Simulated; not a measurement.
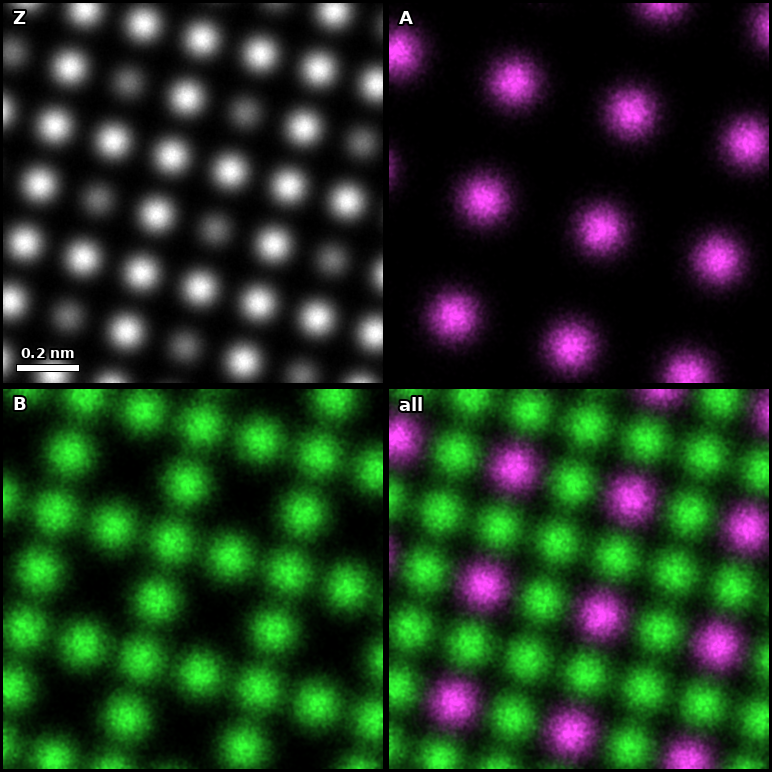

AgPt3 (Pm-3m, No. 221) along [001]. Panel Z: The image is simulated as a sum over atoms of Z^1.6, blurred by a 0.89 Å probe (no channelling). The probe carries 15 % of its weight in a tail 2.5 times as wide. Shot noise was added. The other panels are simulated element maps (the number of atoms of one element along the beam, blurred by 1.2 Å, with counting noise; each on its own scale, no channelling); the last overlays them. Structure used: a calculation's input that goes back to an entry of the Crystallography Open Database (an earlier step may have relaxed or displaced it).

```xyz
4
Lattice="3.9402 0.0000 0.0000 0.0000 3.9402 0.0000 0.0000 0.0000 3.9402" Properties=species:S:1:pos:R:3 pbc="T T T"
Ag    0.0000    0.0000    0.0000
Pt    0.0000    1.9701    1.9701
Pt    1.9701    0.0000    1.9701
Pt    1.9701    1.9701    0.0000
```

Which element does each lettered map show?

A: Ag, B: Pt. The projected cell (3.94 × 3.94 Å, 90°) holds 4 columns: 3 of Pt and 1 of Ag. No column is shared by two of the mapped elements.

Run time: the PBEsol single point behind this (4 atoms in its input) took 12 s (wall time) on one thread (processor not recorded). The program was a development build.
